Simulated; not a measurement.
# AlH− (doublet): one geometry, many settings at distance Al1–H2 = 3.747 Å

Aim: run AlH− (doublet) at one geometry under a spread of methods and options, and see what each costs and gives.

Computed with an electronic-structure code, Gaussian basis. Level: the settings change from run to run.

19 further runs of the same task are left out: 11 that didn't finish, 8 set aside as unsound or not needed.

### 1 The system

The geometry derives from a PBE0/def2-TZVPD stationary point (not a proven minimum). One bond is set to the value named and the two fragments are kept rigid.

2 atoms, charge -1, spin multiplicity 2.

Atoms are counted from 1 here; the program's logs count them from 0.

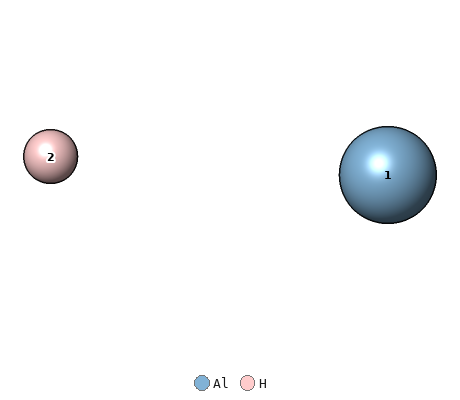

The structure; aluminium light blue, hydrogen pink; atoms are numbered from 1 in the order of the file.

Coordinates:

```xyz
2

Al    0.0000    0.0000    0.0000
H     0.0000    0.0000    3.7470
```

### 2 CCSDT(Q) on UHF/def2-SVP

File in.yaml:

```yaml
crystal:
  periodic: [false, false, false]
  atoms:
    - {symbol: Al, position_ang: [0.000000, 0.000000, 0.000000]}
    - {symbol: H, position_ang: [0.000000, 0.000000, 3.747000]}
basis:
  gaussian: {orbitals: def2-SVP}
total_charge: -1
magnetization: {spin_polarized: true, initial_magnetization: 1}
correlation: {method: ccsdt_q, electrons: valence}
```

The run is started by

```
$ dft run in.yaml --threads 1 --pin off --events-out ev --progress --plain --max-ram 2393MiB
```

The program printed, shortened:

```text
Functional definition: HF
  name "HF"
  cite "Fock, Z. Phys. 61, 126 (1930) doi:10.1007/BF01340294"
  parent pbe
[...]
309 factors; integrals over basis functions are off by at most 9.4e-8 eV
[...]
mean field -6592.77842783 eV, -242.2801384772 hartree, gradient 9.0e-7 eV, S^2 1.522180; 28 other end points of the search recorded, 0 dependent functions left out
determinant -6592.77842783 eV, -242.2801384772 hartree, with singles and doubles -6594.41120117 eV, -242.3401417905 hartree
determinant -6592.56732149 eV, -242.2723804621 hartree, with singles and doubles -6594.30850543 eV, -242.3363677918 hartree
determinant -6592.53791813 eV, -242.2712999087 hartree, with singles and doubles -6593.80428850 eV, -242.3178381614 hartree
determinant -6592.48408013 eV, -242.2693213987 hartree, with singles and doubles -6594.47424533 eV, -242.3424586208 hartree
determinant -6592.21442528 eV, -242.2594117656 hartree, with singles and doubles -6593.54393123 eV, -242.3082702080 hartree
determinant -6592.10621357 eV, -242.2554350585 hartree, with singles and doubles -6593.44554382 eV, -242.3046545373 hartree
determinant -6591.74383824 eV, -242.2421180109 hartree, with singles and doubles -6593.59270874 eV, -242.3100627487 hartree
determinant -6591.21755218 eV, -242.2227773548 hartree, with singles and doubles -6592.89145273 eV, -242.2842920656 hartree
determinant -6591.14098586 eV, -242.2199635945 hartree, with singles and doubles -6593.03271789 eV, -242.2894834643 hartree
determinant -6590.98028762 eV, -242.2140580432 hartree, with singles and doubles -6592.74784135 eV, -242.2790144446 hartree
determinant -6590.12611038 eV, -242.1826676086 hartree, with singles and doubles -6592.12330915 eV, -242.2560633097 hartree
determinant -6592.77842783 eV, -242.2801384772 hartree, with singles and doubles -6594.47344936 eV, -242.3424293692 hartree
determinant -6592.56732149 eV, -242.2723804621 hartree, with singles and doubles -6594.44121918 eV, -242.3412449322 hartree
determinant -6592.48408013 eV, -242.2693213987 hartree, with singles and doubles -6594.48234661 eV, -242.3427563372 hartree
5 core orbitals not correlated: weight in the atoms' cores, before any rotation towards them, 1.000 or more for the frozen orbitals, at most 0.000 for the correlated occupied ones
reference -6592.48408013 eV, -242.2693213987 hartree; 3, 2 occupied and 15, 16 virtual orbitals, 309 factors
second order -1.32386165 eV of doubles, -0.00000000 eV of singles
cycle   1  -1.65742163 eV  change   -3.3e-1 eV  update   9.1e-2
[...]
cycle  26  -2.08880181 eV  change   -1.3e-7 eV  update   3.1e-7
perturbative correction -0.00246466 eV, -0.0000905747 hartree
Total energy: -6594.57534660 eV, -242.3461740240 hartree
```

It took 2.5 s on 1 thread of Arm Neoverse V2, shared host.

From the report: ⟨S²⟩ of the determinant 0.775 (pure doublet: 0.75); correlation -2.0913 eV; T1 0.101; largest double amplitude 0.24.

### 3 NEVPT4(SD)(5,5)/6-31++G**

File in.yaml:

```yaml
crystal:
  periodic: [false, false, false]
  atoms:
    - {symbol: Al, position_ang: [0.000000, 0.000000, 0.000000]}
    - {symbol: H, position_ang: [0.000000, 0.000000, 3.747000]}
basis:
  gaussian: {orbitals: "6-31++G**"}
total_charge: -1
magnetization: {spin_polarized: false, initial_magnetization: 1}
correlation: {method: fic_nevpt4_sd, electrons: outside_noble_gas, active_space: {window: {electrons: 5, orbitals: 5}}}
accuracy: high
```

Launched as before.

The program printed, shortened:

```text
Functional definition: HF
  name "HF"
  cite "Fock, Z. Phys. 61, 126 (1930) doi:10.1007/BF01340294"
  parent pbe
[...]
426 factors; integrals over basis functions are off by at most 3.7e-9 eV
[...]
mean field -6594.89284681 eV, -242.3578419414 hartree, gradient 1.2e-8 eV, S^2 0.750000; 12 other end points of the search recorded, 0 dependent functions left out
reference -6594.89284681 eV, -242.3578419414 hartree; 8, 7 occupied and 21, 22 virtual orbitals, 426 factors
state -6595.93064053 eV, -242.3959801573 hartree
state -6595.93064053 eV, -242.3959801573 hartree; corrected -6596.89942989 eV, -242.4315825094 hartree
state -6595.53292100 eV, -242.3813642339 hartree
state -6595.53292100 eV, -242.3813642339 hartree; corrected -6596.76065228 eV, -242.4264825262 hartree
state -6595.93064053 eV, -242.3959801573 hartree; corrected -6596.89942989 eV, -242.4315825094 hartree
Total energy: -6596.89942989 eV, -242.4315825094 hartree
```

Wall time 1.6 s (1 thread of Arm Neoverse V2, shared host).

From the report: 24 determinants; active occupations 1.95, 1.88, 1.00, 0.12, 0.05.

### 4 CCSDT(Q)/B on UHF/aug-cc-pVDZ

File in.yaml:

```yaml
crystal:
  periodic: [false, false, false]
  atoms:
    - {symbol: Al, position_ang: [0.000000, 0.000000, 0.000000]}
    - {symbol: H, position_ang: [0.000000, 0.000000, 3.747000]}
basis:
  gaussian: {orbitals: aug-cc-pVDZ}
total_charge: -1
magnetization: {spin_polarized: true, initial_magnetization: 1}
hamiltonian: {pseudopotentials: {relativity: scalar}}
correlation: {method: ccsdt_q_b, electrons: valence}
scf: {lower_state_search: full}
```

The command is unchanged.

The program printed, shortened:

```text
Functional definition: HF
  name "HF"
  cite "Fock, Z. Phys. 61, 126 (1930) doi:10.1007/BF01340294"
  parent pbe
[...]
595 factors; integrals over basis functions are off by at most 2.1e-7 eV
[...]
mean field -6606.32388840 eV, -242.7779249714 hartree, gradient 2.5e-6 eV, S^2 1.399796; 39 other end points of the search recorded, 0 dependent functions left out
determinant -6606.32388840 eV, -242.7779249714 hartree, with singles and doubles -6608.52053361 eV, -242.8586501940 hartree
determinant -6606.23189595 eV, -242.7745443115 hartree, with singles and doubles -6608.53431321 eV, -242.8591565850 hartree
determinant -6606.08316238 eV, -242.7690784536 hartree, with singles and doubles -6607.71362468 eV, -242.8289968377 hartree
determinant -6605.89801719 eV, -242.7622744932 hartree, with singles and doubles -6607.52229670 eV, -242.8219656643 hartree
[...]
determinant -6606.32388840 eV, -242.7779249714 hartree, with singles and doubles -6608.57443398 eV, -242.8606309961 hartree
determinant -6606.23189595 eV, -242.7745443115 hartree, with singles and doubles -6608.57259434 eV, -242.8605633907 hartree
determinant -6605.73308117 eV, -242.7562132062 hartree, with singles and doubles -6608.08190607 eV, -242.8425309292 hartree
5 core orbitals not correlated: weight in the atoms' cores, before any rotation towards them, 1.000 or more for the frozen orbitals, at most 0.000 for the correlated occupied ones
reference -6606.23189595 eV, -242.7745443115 hartree; 3, 2 occupied and 28, 29 virtual orbitals, 595 factors
second order -1.37135780 eV of doubles, -0.00000000 eV of singles
cycle   1  -1.79484753 eV  change   -4.2e-1 eV  update   9.5e-2
[...]
cycle  26  -2.46260254 eV  change    6.2e-7 eV  update   5.4e-7
perturbative correction -0.00518578 eV, -0.0001905739 hartree
Total energy: -6608.69968428 eV, -242.8652338597 hartree
Relativity: scalar
```

It took 10 s on 1 thread of Arm Neoverse V2, shared host.

From the report: ⟨S²⟩ of the determinant 1.191 (pure doublet: 0.75); correlation -2.4678 eV; T1 0.136; largest double amplitude 0.11.

### 5 BCCD(T) on UHF/cc-pVTZ-DK

File in.yaml:

```yaml
crystal:
  periodic: [false, false, false]
  atoms:
    - {symbol: Al, position_ang: [0.000000, 0.000000, 0.000000]}
    - {symbol: H, position_ang: [0.000000, 0.000000, 3.747000]}
basis:
  gaussian: {orbitals: cc-pVTZ-DK, point_charges: [{charge: 0.50, position_ang: [4.294, 0.934, 0.420]}]}
total_charge: -1
magnetization: {spin_polarized: true, initial_magnetization: 1}
correlation: {method: bccd_t, electrons: all}
```

Same command.

The program printed, shortened:

```text
Functional definition: HF
  name "HF"
  cite "Fock, Z. Phys. 61, 126 (1930) doi:10.1007/BF01340294"
  parent pbe
[...]
285 factors; integrals over basis functions are off by at most 1.2e-3 eV
[...]
mean field -6608.99466610 eV, -242.8760742417 hartree, gradient 8.6e-6 eV, S^2 1.563423; 26 other end points of the search recorded, 0 dependent functions left out
determinant -6608.99466610 eV, -242.8760742417 hartree, with singles and doubles -6612.80766003 eV, -243.0161991841 hartree
determinant -6608.85726914 eV, -242.8710249967 hartree, with singles and doubles -6612.73345704 eV, -243.0134722745 hartree
determinant -6608.79388689 eV, -242.8686957418 hartree, with singles and doubles -6612.26216383 eV, -242.9961525684 hartree
determinant -6608.67861041 eV, -242.8644594093 hartree, with singles and doubles -6612.91119629 eV, -243.0200040716 hartree
[...]
determinant -6607.72130723 eV, -242.8292791662 hartree, with singles and doubles -6611.77608942 eV, -242.9782896632 hartree
determinant -6607.09097422 eV, -242.8061148556 hartree, with singles and doubles -6611.23808565 eV, -242.9585183894 hartree
determinant -6608.99466610 eV, -242.8760742417 hartree, with singles and doubles -6612.83725633 eV, -243.0172868281 hartree
determinant -6608.85726914 eV, -242.8710249967 hartree, with singles and doubles -6612.79698241 eV, -243.0158067887 hartree
determinant -6608.67861041 eV, -242.8644594093 hartree, with singles and doubles -6612.85941750 eV, -243.0181012362 hartree
reference -6608.67861041 eV, -242.8644594093 hartree; 8, 7 occupied and 40, 41 virtual orbitals, 285 factors
second order -3.43095804 eV of doubles, -0.00000000 eV of singles
cycle   1  -4.18085950 eV  change   -5.2e-5 eV  update   3.9e-2
[...]
cycle  15  -4.17036624 eV  change   -1.6e-5 eV  update   1.5e-5
perturbative correction -0.15364783 eV, -0.0056464537 hartree
Total energy: -6613.00262448 eV, -243.0233639956 hartree
Relativity: scalar
```

Run time: 15 s. Hardware: 1 thread of Arm Neoverse V2, shared host.

From the report: ⟨S²⟩ of the determinant 0.777 (pure doublet: 0.75); correlation -4.3240 eV; largest double amplitude 0.17.

### 6 CCSDT(Q)/B on ROHF/aug-cc-pVDZ

File in.yaml:

```yaml
crystal:
  periodic: [false, false, false]
  atoms:
    - {symbol: Al, position_ang: [0.000000, 0.000000, 0.000000]}
    - {symbol: H, position_ang: [0.000000, 0.000000, 3.747000]}
basis:
  gaussian: {orbitals: aug-cc-pVDZ}
total_charge: -1
magnetization: {spin_polarized: false, initial_magnetization: 1}
correlation: {method: ccsdt_q_b, electrons: outside_noble_gas, diis_vectors: 1}
output: {forces: true}
```

The command is unchanged.

The program printed, shortened:

```text
Functional definition: HF
  name "HF"
  cite "Fock, Z. Phys. 61, 126 (1930) doi:10.1007/BF01340294"
  parent pbe
[...]
595 factors; integrals over basis functions are off by at most 2.1e-7 eV
[...]
mean field -6595.35223151 eV, -242.3747240177 hartree, gradient 3.3e-6 eV, S^2 0.750000; 17 other end points of the search recorded, 0 dependent functions left out
[...]
determinant -6595.35223151 eV, -242.3747240177 hartree, with singles and doubles -6597.83899967 eV, -242.4661110618 hartree
determinant -6594.83335939 eV, -242.3556558190 hartree, with singles and doubles -6597.32188501 eV, -242.4471074486 hartree
determinant -6594.40929959 eV, -242.3400719086 hartree, with singles and doubles -6596.40459663 eV, -242.4133977225 hartree
determinant -6594.40492820 eV, -242.3399112632 hartree, with singles and doubles -6596.44323242 eV, -242.4148175618 hartree
[...]
determinant -6594.36900598 eV, -242.3385911458 hartree, with singles and doubles -6597.85603177 eV, -242.4667369802 hartree
[...]
unrestricted determinant -6595.57502932 eV, -242.3829116862 hartree, S^2 1.4038
5 core orbitals not correlated: weight in the atoms' cores, before any rotation towards them, 1.000 or more for the frozen orbitals, at most 0.000 for the correlated occupied ones
reference -6595.35223151 eV, -242.3747240177 hartree; 3, 2 occupied and 28, 29 virtual orbitals, 595 factors
second order -1.65111421 eV of doubles, -0.04981079 eV of singles
cycle   1  -2.18359994 eV  change   -4.8e-1 eV  update   9.3e-2
[...]
cycle  21  -2.59438290 eV  change   -3.4e-8 eV  update   2.4e-7
perturbative correction -0.00436529 eV, -0.0001604213 hartree
[...]
Total energy: -6597.95097970 eV, -242.4702262521 hartree
Atom 0 at     0.000000     0.000000     0.000000 Å, force    -0.000000    -0.000000     0.460466 eV/Å
Atom 1 at     0.000000     0.000000     3.747000 Å, force     0.000000    -0.000000    -0.460466 eV/Å
Dipole moment:    -0.000000     0.000000    -2.135089 e Å
```

Wall time 41 s (1 thread of Arm Neoverse V2, shared host); peak memory 0.37 GiB.

From the report: correlation -2.5987 eV; T1 0.065; largest double amplitude 0.09.

### 7 All runs side by side

Where basis and cores are those of an earlier FCI/aug-cc-pVDZ run (-6597.9520 eV), and the state is the same kind, the miss against it is given.

| level | correlated | functions | energy (eV) | from FCI (meV) | time |
| --- | --- | --- | --- | --- | --- |
| CCSDT(Q) on UHF/def2-SVP | valence | 23 | -6594.5753 |  | 2.5 s |
| NEVPT4(SD)(5,5)/6-31++G** | outside noble gas | 29 | -6596.8994 |  | 1.6 s |
| CCSDT(Q)/B on UHF/aug-cc-pVDZ (relativity set) | valence | 36 | -6608.6997 |  | 10 s |
| BCCD(T) on UHF/cc-pVTZ-DK (beside a point charge) | all | 48 | -6613.0026 |  | 15 s |
| CCSDT(Q)/B on ROHF/aug-cc-pVDZ | outside noble gas | 36 | -6597.9510 | 1.0 | 41 s |

### 8 What came out

| quantity | value |
| --- | --- |
| runs | 5 |
| quickest | NEVPT4(SD)(5,5)/6-31++G**, 1.6 s |
| slowest | CCSDT(Q)/B on ROHF/aug-cc-pVDZ, 41 s |

**Reading.** Total energies in different bases, with other cores or another treatment of relativity can't be set against each other. CCSDT(Q)/B on ROHF/aug-cc-pVDZ took 25 times as long as NEVPT4(SD)(5,5)/6-31++G**; the jobs differ in more than the method.
